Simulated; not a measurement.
# How the lattice of NaF takes up heat

Villiaumite (NaF) in the cubic space group Fm3̄m; a = 4.629 Å. The phonons behind the curve were computed with PBEsol from displaced atoms in supercells that cover a 6 × 6 × 6 mesh of wavevectors (a plane-wave cutoff of 420 eV and 12 × 12 × 12 k-points for the unit cell), at the computed lattice constants.

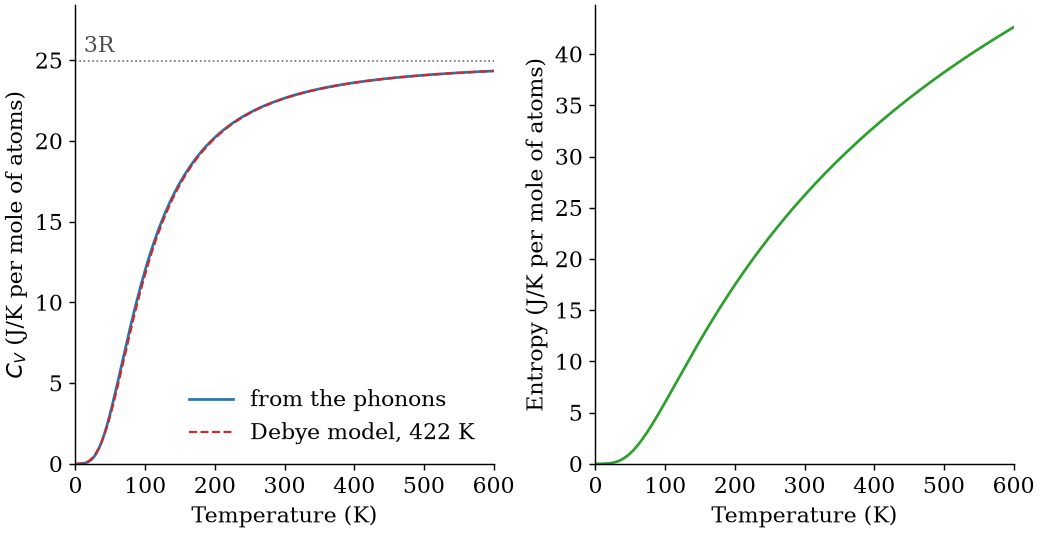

At 300 K the heat capacity is 22.7 J/K per mole of atoms, 91 % of the classical 3R = 24.9. Half of 3R is reached at 103 K and 90 % at 286 K. The highest phonon frequency is 401 cm⁻¹, which corresponds to 576 K: far below that temperature the stiffest modes are hardly excited. The dashed line is a Debye model with 422 K, taken from the second moment of the spectrum. It departs most near 79 K, where it is 0.3 J/K lower than the sum over the computed modes. The vibrational entropy at 300 K is 26.2 J/K per mole of atoms. All of this is harmonic, at constant volume.

Run time: 1.8 min on 1 × NVIDIA GB200 with 18 threads of Arm Neoverse V2, shared host (finite-displacement phonons and thermal conductivity, PBEsol, NaF, 2 atoms in the unit cell, k-mesh 12×12×12, cutoff 420 eV, q-mesh 6×6×6, third-order supercell 3×3×3, dense mesh 23×23×23).
